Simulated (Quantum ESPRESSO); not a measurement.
## SrO (Fm-3m): from Born charge to LO-TO splitting

Aim: work out the LO frequency and the static dielectric constant of SrO (Fm-3m) from one linear-response run, then check them.

Main program and level: Quantum ESPRESSO 7.5; DFT LDA, scalar-relativistic, plane waves, PseudoDojo norm-conserving pseudopotentials.

The database entry behind the starting cell differs from later determinations by our own check (about 0.5 % short), so it need not match the best structure at ambient conditions.

### 1. Set-up

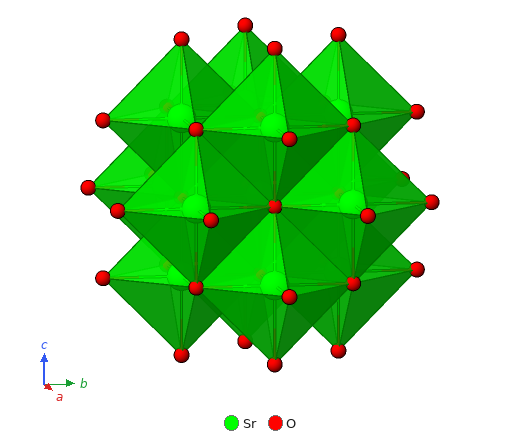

The starting structure, seen slightly off an axis (strontium green, oxygen red). This picture shows the conventional cell, with its axes. Some periodic images of atoms are drawn too.

As a file:

```cif
data_structure
_symmetry_space_group_name_H-M 'Fm-3m'
_symmetry_Int_Tables_number 225
_cell_length_a 5.0610
_cell_length_b 5.0610
_cell_length_c 5.0610
_cell_angle_alpha 90.000
_cell_angle_beta 90.000
_cell_angle_gamma 90.000
_cell_volume 129.63
loop_
_atom_site_label
_atom_site_type_symbol
_atom_site_symmetry_multiplicity
_atom_site_Wyckoff_symbol
_atom_site_fract_x
_atom_site_fract_y
_atom_site_fract_z
_atom_site_occupancy
Sr1 Sr 4 b 0.50000 0.00000 0.00000 1
O1 O 4 a 0.00000 0.00000 0.00000 1
```

This is the cell after its relaxation at this level of theory, not the database cell from which that began.

### 2. What the response run gave

A linear-response run on the relaxed cell, with the response to an electric field; only its zone-centre results are used. Cutoff 84 Ry, k mesh 6×6×6.

The log of the run:

```text
[banners, grids, parts of the stress and lines that vanish by symmetry left out]
Program PHONON v.7.5
     Reading xml data from directory:

[...]
Exchange-correlation= PW
                           (   1   4   0   0   0   0   0)
[...]
kinetic-energy cut-off    =      84.0000  Ry
     charge density cut-off    =     336.0000  Ry
     convergence threshold     =      1.0E-18
[...]
Exchange-correlation= PW
                           (   1   4   0   0   0   0   0)
[...]
q = (   0.0000000   0.0000000   0.0000000 )
     49 Sym.Ops. (with q -> -q+G )
     G cutoff =  389.2496  (  22659 G-vectors)     FFT grid: ( 40, 40, 40)
     number of k points=    16
[...]
Mode symmetry, O_h (m-3m)  point group:
[...]
Dielectric constant
[...]
End of electric fields calculation
          Dielectric constant in cartesian axis
          (       3.876848138      -0.000000000       0.000000000 )
          (      -0.000000000       3.876848138       0.000000000 )
          (       0.000000000       0.000000000       3.876848138 )
          Effective charges (d Force / dE) in cartesian axis without acoustic sum rule applied (asr)
           atom    1  Sr    Mean Z*:        2.47779
      Ex  (        2.47779        0.00000        0.00000 )
      Ey  (        0.00000        2.47779        0.00000 )
      Ez  (        0.00000        0.00000        2.47779 )
           atom    2  O     Mean Z*:       -2.48137
      Ex  (       -2.48137       -0.00000       -0.00000 )
      Ey  (       -0.00000       -2.48137       -0.00000 )
      Ez  (       -0.00000       -0.00000       -2.48137 )
          Effective charges Sum: Mean:       -0.00358
[...]
Effective charges (d Force / dE) in cartesian axis with asr applied:
           atom    1  Sr    Mean Z*:        2.47958
[...]
atom    2  O     Mean Z*:       -2.47958
[...]
Representation #   1 modes #   1   2   3
[...]
End of self-consistent calculation
     Convergence has been achieved
     Representation #   2 modes #   4   5   6
[...]
End of self-consistent calculation
     Convergence has been achieved
[...]
Dielectric constant in cartesian axis
          (       3.876848138      -0.000000000       0.000000000 )
          (      -0.000000000       3.876848138       0.000000000 )
          (       0.000000000       0.000000000       3.876848138 )
          Effective charges (d Force / dE) in cartesian axis without acoustic sum rule applied (asr)
           atom    1  Sr    Mean Z*:        2.47779
      Ex  (        2.47779        0.00000        0.00000 )
      Ey  (        0.00000        2.47779        0.00000 )
      Ez  (        0.00000        0.00000        2.47779 )
           atom    2  O     Mean Z*:       -2.48137
      Ex  (       -2.48137       -0.00000       -0.00000 )
      Ey  (       -0.00000       -2.48137       -0.00000 )
      Ez  (       -0.00000       -0.00000       -2.48137 )
          Effective charges Sum: Mean:       -0.00358
[...]
Effective charges (d Force / dE) in cartesian axis with asr applied:
           atom    1  Sr    Mean Z*:        2.47958
[...]
atom    2  O     Mean Z*:       -2.47958
[...]
q = (    0.000000000   0.000000000   0.000000000 )
[...]
freq (    1) =       0.025679 [THz] =       0.856549 [cm-1]
     freq (    2) =       0.025679 [THz] =       0.856549 [cm-1]
     freq (    3) =       0.025679 [THz] =       0.856549 [cm-1]
     freq (    4) =       6.488066 [THz] =     216.418582 [cm-1]
     freq (    5) =       6.488066 [THz] =     216.418582 [cm-1]
     freq (    6) =       6.488066 [THz] =     216.418582 [cm-1]
[...]
Mode symmetry, O_h (m-3m)  point group:
     freq (   1-   3) =          0.9  [cm-1]   --> T_1u G_15  G_4- I
     freq (   4-   6) =        216.4  [cm-1]   --> T_1u G_15  G_4- I

   JOB DONE.
```

```csv
quantity,value
cell volume Ω (Å³),32.409
mass of Sr (u),87.620
mass of O (u),15.999
"Born charge of Sr, raw (e)",2.478
"Born charge of O, raw (e)",-2.481
ε∞,3.877
ω(TO) after the sum rule (cm⁻¹),216.4
```

### 3. The calculation

The charges must sum to zero over the cell; taking off their mean, -0.002 e, leaves Z* = 2.480 e on Sr. In the polar mode Sr moves against O, so the reduced mass is μ = 87.62 × 16.00 / 103.62 = 13.529 u.

A longitudinal wave builds up a field that adds to the restoring force: ω(LO)² = ω(TO)² + 4π Z*² / (μ Ω ε∞), in Hartree atomic units. With μ = 24661 electron masses and Ω = 218.70 bohr³ the second term is 3.6951e-06 Ha², or 177989 cm⁻² (1 Ha = 219474.6 cm⁻¹).

So ω(LO) = √(46833 + 177989) = 474.2 cm⁻¹, and by the Lyddane-Sachs-Teller relation ε₀ = ε∞ (ω(LO)/ω(TO))² = 18.61.

### 4. Check against the program

The analysis program adds the same non-analytic term to the full matrix, here for q along (1 0 0).

The log of the run:

```text
[banner, memory and clock lines left out]
Program DYNMAT v.7.5

     Reading Dynamical Matrix from file g.dyn
     ...Force constants read
     ...epsilon and Z* read

     Polarizability (A^3 units)
     multiply by 0.510478 for Clausius-Mossotti correction
         7.419393   -0.000000    0.000000
        -0.000000    7.419393    0.000000
         0.000000    0.000000    7.419393

     IR activities are in (D/A)^2/amu units

# mode   [cm-1]    [THz]      IR
    1     -0.00   -0.0000    0.0000
    2      0.00    0.0000    0.0000
    3      0.00    0.0000    0.0000
    4    216.41    6.4877   10.4850
    5    216.41    6.4877   10.4850
    6    474.15   14.2146   10.4850
```

ε₀ comes from the program's run without a direction of q.

```csv
quantity,by hand,program
ω(LO) (cm⁻¹),474.2,474.1
ε₀,18.61,18.61
```

### 5. Results

- TO mode: 216.4 cm⁻¹
- LO mode: 474.1 cm⁻¹
- static dielectric constant: 18.61

What this shows: The LO mode of SrO (Fm-3m) lies at 474 cm⁻¹, 258 cm⁻¹ above the TO mode; the formula meets the program within 0.1 cm⁻¹, as it must for a cubic crystal with one polar mode. ω(LO)² − ω(TO)² goes with Z*²/ε∞: an error of 5 % in ε∞ would move the LO mode by 9.0 cm⁻¹, and semilocal functionals tend to overestimate ε∞. These are harmonic values at zero temperature, at the volume of this functional, for the structure held cubic; stability elsewhere in the zone is no part of this calculation.

Measured cost of this study's runs, whether or not they are used above (LDA, SrO, 2 atoms, k-mesh 6×6×6, cutoff 84 Ry), on shared hosts:

| program | run | hardware | runs | wall time |
| --- | --- | --- | --- | --- |
| Quantum ESPRESSO's pw.x | SCF | 4 MPI ranks of Intel Xeon Platinum 8488C (Sapphire Rapids) | 1 | 3.5 s |
| Quantum ESPRESSO's ph.x | phonons by linear response | 4 MPI ranks of Intel Xeon Platinum 8488C (Sapphire Rapids) | 1 | 34 s |
| Quantum ESPRESSO's dynmat.x | zone-centre modes, IR and Raman | 1 thread of Intel Xeon Platinum 8488C (Sapphire Rapids) | 2 | 0.59 to 0.6 s each |

Each time is that of one step. Some steps read the files of earlier runs, which need not all be listed here.

[Host names and launcher messages were left out of these logs when they were recorded.]

[Logs are printed without paths, hosts, clocks, repeated set-up lines and the standing remarks that a program may print on its own settings, such as how far it seeks lower states.]

[Hosts, paths, dates, database ids (printed as entryN), source tags and the programs' standing remarks are cut or masked in the printed files.]
